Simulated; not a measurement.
## Run report: NaVS₂, single-point calculation

The run: single-point calculation of NaVS₂ (4 atoms in the cell). Method and program: DFT LDA, scalar-relativistic, plane waves, PAW, spin-polarised.

The structure derives from a Materials Project entry. Figures and captions count atoms from 1; the log counts them from 0 in places.

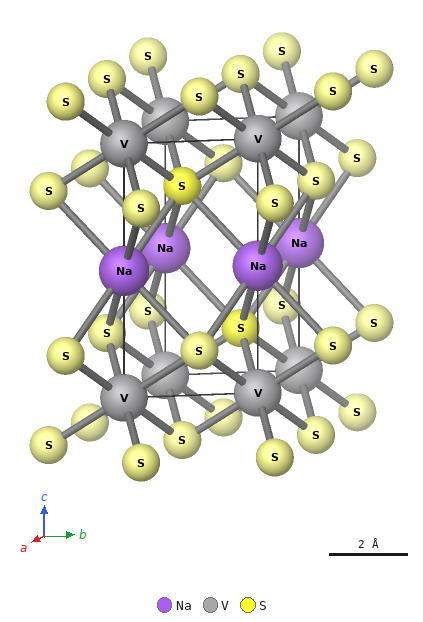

*The input geometry (ball-and-stick view of the cell of the calculation, seen slightly off an axis; neighbours outside the cell are drawn fainter). An atom can appear more than once, as a periodic image.*

## Input file
```yaml
crystal:
  lattice:
    - [3.5491938554, 0.0, 0.0]
    - [-1.7745969277, 3.0736920417, 0.0]
    - [0.0, 0.0, 6.688047]
  atoms:
    - { symbol: Na, position: [0.0, 0.0, 0.5] }
    - { symbol: V, position: [0.0, 0.0, 0.0], spin: 2.0 }
    - { symbol: S, position: [0.66666667, 0.33333333, 0.797958] }
    - { symbol: S, position: [0.33333333, 0.66666667, 0.202042] }
magnetization:
  spin_polarized: true
basis:
  ecutwfc: 420
  fft_grid_basis: typed
kpoints:
  mp_grid: { grid: [9, 9, 4] }
hamiltonian:
  xc: lda
  pseudopotentials: { kind: paw }
scf:
  occupations: { method: gaussian, width: 0.05 }
output:
  forces: true
  stress: true
  eigenvalues: true
  bader: true
  write_density: true
  volumetric_format: npy
  populations: true
  elf: true
```

Hardware: 2 threads of Arm Neoverse N1, 98 GiB of memory available, shared host.

Command:
```bash
dft run input.yaml --threads 2 --pin off --max-ram 4096MiB --backend cpu --events-out ev --progress --plain --runs-dir out
```

## The program's output
```
Engine: dft, aarch64-unknown-linux-gnu
Pseudopotentials: kind: paw
Pseudopotential: Na, paw, valence charge 9, recommended cutoff 420 eV (normal), Na.paw
Pseudopotential: V, paw, valence charge 13, recommended cutoff 420 eV (normal), V.paw
Pseudopotential: S, paw, valence charge 6, recommended cutoff 420 eV (normal), S.paw
Functional definition: SPW92
  exchange = slater_x
  correlation = pw_c
Crystal: 4 atoms, lattice volume = 72.961 Å³
Basis set: ecut = 420 eV, 1409 PW (Γ)
Bands: 22, of which v1, the nominal top of the filled ones, is band 17 counted from 1 (16 counted from 0)
Symmetry: 12 space group operations
Space group: P-3m1 (ITA 164), of the structure as read, at distance tolerance 4.2e-5 Å
Magnetic group: BNS 164.85 (UNI 1315), of the structure as read, at distance tolerance 4.2e-5 Å
k-points: 43 of 324
Non-local potential: Na, projectors of the file, l = 0: 3, l = 1: 2, l = 2: 1
Non-local potential: V, projectors of the file, l = 0: 3, l = 1: 2, l = 2: 3, l = 3: 1
Non-local potential: S, projectors of the file, l = 0: 2, l = 1: 2, l = 2: 2
PAW form: soft (Blöchl's): semilocal exchange-correlation on the pseudo side does not see the compensation charge
PAW frozen core: Na, regenerated for the run's functional, and the local potential with it (the file was generated under x = pbe(κ = 0.804, μ = 0.2195149727645171), c = pbe(β = 0.06672455060314922))
PAW frozen core: V, regenerated for the run's functional, and the local potential with it (the file was generated under x = pbe(κ = 0.804, μ = 0.2195149727645171), c = pbe(β = 0.06672455060314922))
PAW frozen core: S, regenerated for the run's functional, and the local potential with it (the file was generated under x = pbe(κ = 0.804, μ = 0.2195149727645171), c = pbe(β = 0.06672455060314922))
PAW one-centre angular grid: Na, 110 points (default); XC on 64 Gauss nodes
PAW one-centre angular grid: V, 590 points (default); XC on 64 Gauss nodes
PAW one-centre angular grid: S, 110 points (default); XC on 64 Gauss nodes
Initial density: superposition of atomic densities (chi_scale 0.1, normalization cell, long waves kept (reshape's long-wave potential 0.21 eV rms))
Starting moments: Σ|m| = 2 μB on 1 of 4 sites
Initial wavefunctions: pseudopotential atomic-orbital guess
Functional: x = slater, c = lda
SCF iter   1: F=—  HF=-6071.012619 eV  |F-HF|=—  |Δ(HF+E_count)|=         —  Δρ=3.80e-2 (↑3.80e-2 ↓2.44e-2)  dr2=2.52e0  dr2_m=3.15e-1  M=1.370 μB ∫|m|=1.421 μB  β_m=0.30  ethr=3.10e-3  ⟨swp⟩=5.2  Hψ=7731  notcnv=0
Mixer restart at iter 1: flushing history
preconditioner: auto → Kerker (q_TF=auto, 2.402 Å⁻¹)  [metal: Δε(μ)=0.026 eV  Ē_g=7.462 eV  σ=0.050 eV  W_gap=0.29  n_scr=22 (ndim 8)  ℏωp=18.4 eV  f_vac=0.000  D(μ)=4.62/eV (n_scr^D=36)]
spin=Collinear: Kerker preconditioning applied to the charge; magnetization (m = ρ↑ − ρ↓) channel mixes plain (no charge-response kernel on spin).
SCF iter   2: F=—  HF=-6070.402875 eV  |F-HF|=—  |Δ(HF+E_count)|=   6.10e-1  Δρ=1.79e-2 (↑1.79e-2 ↓1.58e-2)  dr2=1.17e0  dr2_m=3.63e-2  M=1.839 μB ∫|m|=1.908 μB  β_m=0.40  ethr=3.10e-3  ⟨swp⟩=2.0  Hψ=2928  notcnv=0  defer=43
SCF iter   3: F=—  HF=-6070.205001 eV  |F-HF|=—  |Δ(HF+E_count)|=   1.98e-1  Δρ=1.23e-2 (↑1.23e-2 ↓8.91e-3)  dr2=4.31e-1  dr2_m=2.90e-2  M=1.994 μB ∫|m|=2.100 μB  β_m=0.67  ethr=3.10e-3  ⟨swp⟩=1.9  Hψ=2069  notcnv=0  defer=43
SCF iter   4: F=—  HF=-6070.180892 eV  |F-HF|=—  |Δ(HF+E_count)|=   2.41e-2  Δρ=2.86e-3 (↑2.86e-3 ↓2.55e-3)  dr2=4.48e-2  dr2_m=3.39e-4  M=2.000 μB ∫|m|=2.143 μB  β_m=0.81  ethr=1.27e-3  ⟨swp⟩=2.4  Hψ=3100  notcnv=0  defer=43
SCF iter   5: F=—  HF=-6070.161948 eV  |F-HF|=—  |Δ(HF+E_count)|=   1.89e-2  Δρ=1.67e-3 (↑1.67e-3 ↓1.19e-3)  dr2=5.51e-3  dr2_m=6.56e-4  M=2.000 μB ∫|m|=2.148 μB  β_m=0.90  ethr=1.32e-4  ⟨swp⟩=2.4  Hψ=3237  notcnv=0  defer=43
SCF iter   6: F=—  HF=-6070.163043 eV  |F-HF|=—  |Δ(HF+E_count)|=   1.09e-3  Δρ=1.71e-3 (↑1.71e-3 ↓4.12e-4)  dr2=3.89e-3  dr2_m=5.82e-4  M=2.000 μB ∫|m|=2.143 μB  β_m=0.95  ethr=1.62e-5  ⟨swp⟩=1.5  Hψ=2264  notcnv=0  defer=43
SCF iter   7: F=—  HF=-6070.162620 eV  |F-HF|=—  |Δ(HF+E_count)|=   4.22e-4  Δρ=7.50e-4 (↑3.86e-4 ↓7.50e-4)  dr2=4.76e-4  dr2_m=1.18e-4  M=2.000 μB ∫|m|=2.147 μB  β_m=0.81  ethr=1.14e-5  ⟨swp⟩=2.2  Hψ=2953  notcnv=0  defer=43
SCF iter   8: F=—  HF=-6070.162665 eV  |F-HF|=—  |Δ(HF+E_count)|=   4.41e-5  Δρ=3.64e-4 (↑3.64e-4 ↓3.48e-4)  dr2=7.70e-5  dr2_m=7.57e-5  M=2.000 μB ∫|m|=2.145 μB  β_m=0.90  ethr=1.40e-6  ⟨swp⟩=2.0  Hψ=3154  notcnv=0  defer=43
SCF iter   9: F=—  HF=-6070.162644 eV  |F-HF|=—  |Δ(HF+E_count)|=   2.01e-5  Δρ=1.14e-4 (↑1.14e-4 ↓6.32e-5)  dr2=9.53e-6  dr2_m=4.57e-6  M=2.000 μB ∫|m|=2.145 μB  β_m=0.95  ethr=2.26e-7  ⟨swp⟩=2.4  Hψ=2809  notcnv=0  defer=43
SCF iter  10: F=—  HF=-6070.162644 eV  |F-HF|=—  |Δ(HF+E_count)|=   4.48e-7  Δρ=5.23e-5 (↑5.23e-5 ↓1.71e-5)  dr2=2.93e-6  dr2_m=6.75e-7  M=2.000 μB ∫|m|=2.144 μB  β_m=0.98  ethr=2.80e-8  ⟨swp⟩=1.2  Hψ=2102  notcnv=0  defer=43
SCF iter  11: F=—  HF=-6070.162644 eV  |F-HF|=—  |Δ(HF+E_count)|=   2.15e-7  Δρ=5.29e-6 (↑5.29e-6 ↓3.05e-6)  dr2=5.20e-8  dr2_m=3.24e-9  M=2.000 μB ∫|m|=2.144 μB  β_m=0.99  ethr=8.61e-9  ⟨swp⟩=2.1  Hψ=2321  notcnv=0  defer=43
SCF iter  12: F=-6070.162644 eV  HF=-6070.162644 eV  |F-HF|=2.95e-8  |Δ(HF+E_count)|=   1.65e-8  Δρ=3.61e-6 (↑3.61e-6 ↓1.83e-6)  dr2=3.45e-8  dr2_m=8.88e-10  M=2.000 μB ∫|m|=2.144 μB  ethr=1.53e-10  ⟨swp⟩=4.7  Hψ=6905  notcnv=0
SCF 1 converged in 12 iterations: F = -6070.162644 eV  dr2 = 3.45e-8
  greatest PAW one-centre occupation: 1.000 electrons in one spin orbital (limit 2), on the V atom at site 1 (counted from 0), in its partial waves of l = 0
```

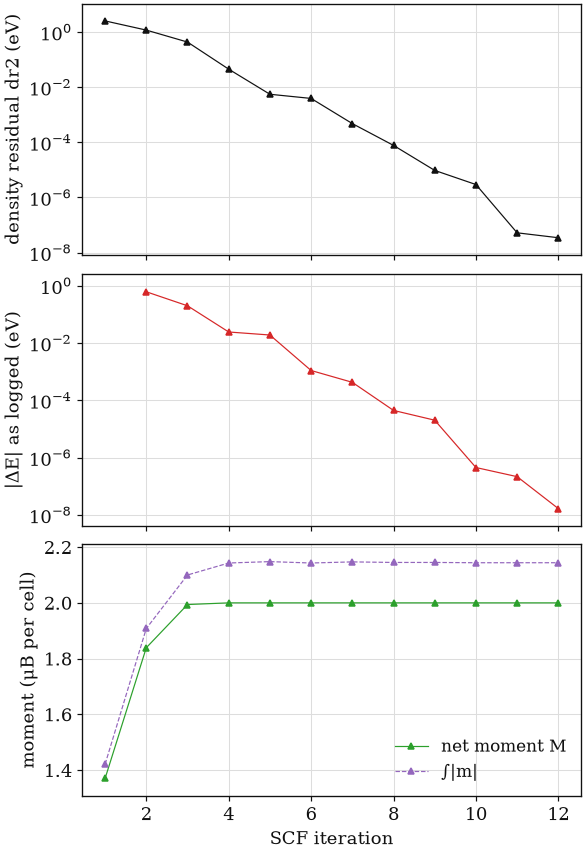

*Convergence of the self-consistent field: density residual dr2, size of the energy change and magnetic moment against the SCF iteration.*

The residual falls at every step. The net moment goes from 1.4 to 2.0 μB per cell.

```
SCF converged after 12 iterations
Magnetization: 2.0000 μB (18.0000 up, 16.0000 down)
Absolute magnetization: 2.1446 μB (∫|ρ↑−ρ↓|, with the PAW one-centre terms)
Spin contamination: 0.0276 ħ² per cell (⟨S²⟩ above its minimum at these occupations)
Per-site moments (μB) at R_I (Å): [(0.007393367430527511, 1.179057962840246), (1.6723094294117122, 1.012504465899153), (-0.019287444373627425, 1.012504465899153), (-0.019287444373627383, 1.012504465899153)]
Free energy (F): -6070.162644 eV
Harris-Foulkes:  -6070.162644 eV  (|F-HF|=2.95e-8)
Internal energy: -6070.154541 eV  (E = F + TS)
E sigma→0 (E₀):  -6070.158593 eV
Entropy (-TS):   -0.008102 eV (-2.026 meV/atom)
Fermi energy:    7.772279 eV
--- Per-component energies (eV) ---
  E_band       = -434.501191
  E_kinetic    = 670.130209
  E_local      = -2978.296344  (includes V_loc(G=0)·N_el)
  E_nonlocal   = 135.822566
  E_hartree    = 1189.040431
  E_xc         = -359.929764
  E_vxc        = -389.930491  (∫ρ·V_xc dr)
  E_paw        = -2444.424873  (= ΣΔE_a)
  E_vpaw       = -250.317428  (= ΣTr[D̂ρ^β])
  E_aug_tail   = 0.000249  (compensation charges beyond the density's cutoff)
  E_ewald      = -2283.290451
  E_core_change = 0.793435  (= ΣΔE_core)
  E_smearing   = -0.008102  (= −TS)
  E_closure    = -0.000000  (closes the sum)
  Σ components = -6070.162644   (vs F -6070.162644, Δ=0.00e0)
--- Forces (eV/Å), atoms counted from 1 ---
  atom   1  Na     0.00000000     0.00000000     0.00000000
  atom   2  V     -0.00000000     0.00000000     0.00000000
  atom   3  S      0.00000000    -0.00000000     0.35041580
  atom   4  S      0.00000000     0.00000000    -0.35041580
  max |Σ_I F_I| component: 9.25e-18 eV/Å
--- Stress (GPa, compression-positive) ---
       -5.774421       0.000000       0.000000
        0.000000      -5.774421      -0.000000
        0.000000      -0.000000      -5.570763
  P = ⅓ Tr σ = -5.7065 GPa (-57.065 kbar)
--- Band table (eV; the first three rows and the last of 86) ---
  k-point 0 ↑: bands = ["-56.9682", "-43.7695", "-31.1608", "-31.0948", "-31.0948", "-16.2776", "-16.2740", "-16.2740", "-6.2893", "-4.9533", "1.9097", "4.1839", "4.1839", "5.9719", "6.8067", "6.8067", "6.9334", "6.9334", "7.1879", "9.9748", "9.9748", "10.6508"]
  k-point 1 ↑: bands = ["-56.9682", "-43.7695", "-31.1608", "-31.0948", "-31.0948", "-16.2779", "-16.2740", "-16.2740", "-6.2421", "-5.0343", "2.2124", "4.1905", "4.1905", "5.2058", "6.7787", "6.7787", "6.9336", "6.9336", "7.4780", "10.0214", "10.0214", "11.2590"]
  k-point 2 ↑: bands = ["-56.9682", "-43.7695", "-31.1607", "-31.0948", "-31.0948", "-16.2781", "-16.2740", "-16.2740", "-6.1887", "-5.1205", "2.6397", "4.1972", "4.1972", "4.4850", "6.7511", "6.7511", "6.9337", "6.9337", "7.6162", "10.0679", "10.0679", "12.1154"]
  k-point 42 ↓: bands = ["-55.2231", "-43.7637", "-29.5027", "-29.4039", "-29.4039", "-16.3074", "-16.3074", "-16.2606", "-4.6342", "-4.6342", "3.0823", "3.0823", "3.1059", "4.2315", "4.8297", "4.8297", "8.7713", "9.2873", "9.2873", "10.3630", "10.3630", "12.8497"]
--- Löwdin populations: 4 sites ---
  site symbol       q [e]    m [muB]
     0     Na      8.3634     0.0143
     1      V     12.2378     2.0437
     2      S      6.6064    -0.0504
     3      S      6.6064    -0.0504
  spilling = 0.005469 (of n_electrons = 34.000000)
--- Bader charges: 4 sites ---
  site symbol  charge [e]  shift [e]    m [muB]
     0     Na      0.8175     0.0002     0.0078
     1      V      1.3676     0.0016     1.8454
     2      S     -1.0925     0.0009     0.0734
     3      S     -1.0925     0.0009     0.0734
  estimated error of the sums over rays = 4.7e-4 e
```

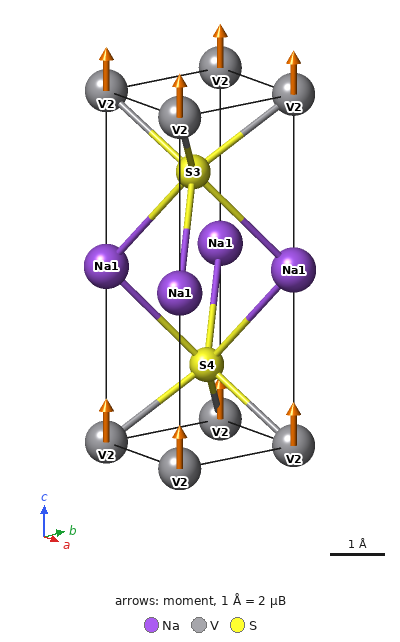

*Magnetic moments of the sites as orange arrows (ball-and-stick view of the cell of the calculation, seen slightly off an axis; atoms are numbered from 1 in the order of the input); small moments hardly show. The run is collinear, so the axis drawn is arbitrary.*

Site moments: V2 (1.67 μB). They are counted near the atoms and needn't add up to the moment of the cell.

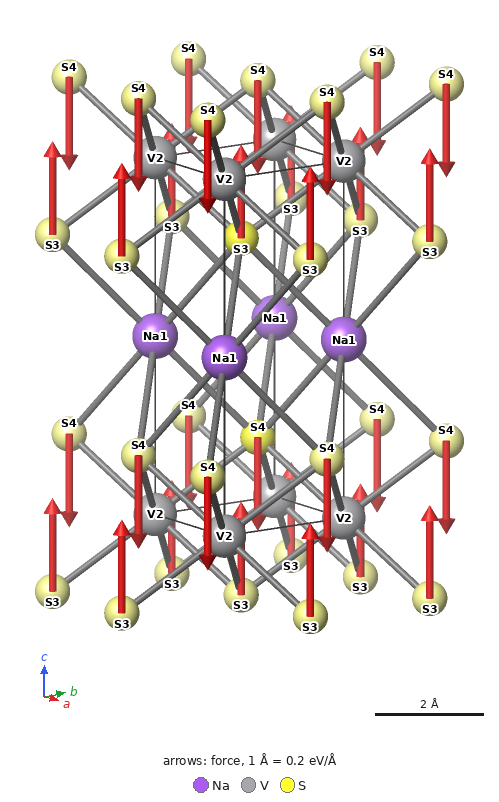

*Forces on the atoms as red arrows (ball-and-stick view of the cell of the calculation, seen slightly off an axis; neighbours outside the cell are drawn fainter; atoms are numbered from 1 in the order of the input).*

The largest act on S3, S4 (0.35 eV/Å). The geometry is not a stationary point of this energy.

## Summary

```csv
quantity,value
outcome,converged
space group (tolerance 0.01 Å),P-3m1 (164)
electrons treated,34
free energy,−6070.1626 eV
Fermi energy,7.772 eV
gap on the k-point mesh,none (metallic)
net moment of the cell,2.00 μB
integrated absolute moment,2.14 μB
pressure,−5.71 GPa
largest force (length of the vector),0.350 eV/Å
wall time,36 s (CPU time 69 s)
peak memory,0.41 GiB
```

## Notes

The cell is under a tension of 5.7 GPa at this level, so it is not at its equilibrium volume.
